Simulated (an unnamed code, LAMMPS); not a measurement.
**What do other settings change for glassy 57SiO2-36ZnO-7P2O5 (mol %) (128 atoms)?**

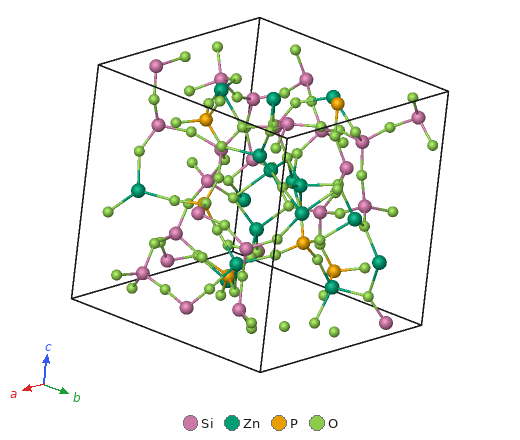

The cell (silicon pink, zinc teal, phosphorus orange, oxygen green). Bonds to atoms that aren't drawn are left out.

Density of this cell: 3.05 g/cm³. The cell holds 128 atoms: 25 Si, 16 Zn, 6 P and 81 O. Cell: a = 12.070 Å, b = 12.070 Å, c = 12.070 Å, α = 90.0°, β = 90.0°, γ = 90.0°. 128 atoms (25 Si, 16 Zn, 6 P, 81 O) placed at random at 2.93 g/cm³, melted at 4000 K for 10 ps at fixed volume with the Morse and Coulomb pair potential with partial charges (Pedone, Malavasi, Menziani, Cormack and Segre, J. Phys. Chem. B 110, 11780 (2006)). Quenched from 4000 K to 300 K at 25 K/ps and fixed volume, held 10 ps at zero pressure.

Geometry: as built.

Reference run: Kohn-Sham DFT, PBE, PAW (set soft_2), plane waves (unnamed code), cutoff 420 eV, Γ point, fixed occupations.

```
r.m.s. force component                           : 1.331 eV/Å
pressure                                         : 4.273 GPa
gap (highest filled to lowest empty level) : 2.459 eV
SCF cycles                                       : 10
time                                             : 76 s on 4 threads of AMD EPYC 7R43, shared host
```

Variants, in no order:
A. cutoff 350 eV
B. rPW86 exchange with PBE correlation+rVV10
C. cutoff 200 eV
D. functional r2SCAN (500 eV)

**Question.** Rank the variants by how far their forces lie from the reference's, least first.

A, B, D, C.

```csv
variant,"Δ force, r.m.s. (meV/Å)",share of r.m.s. force (%)
A. cutoff 350 eV,10.3,0.775
B. rPW86 exchange with PBE correlation+rVV10,72.8,5.47
D. functional r2SCAN (500 eV),143,10.8
C. cutoff 200 eV,569,42.7
```

[Logs are printed without paths, hosts, clocks, repeated set-up lines and the standing remarks that a program may print on its own settings, such as how far it seeks lower states.]

[Hosts, paths, dates, database ids (printed as entryN), source tags and the programs' standing remarks are cut or masked in the printed files.]
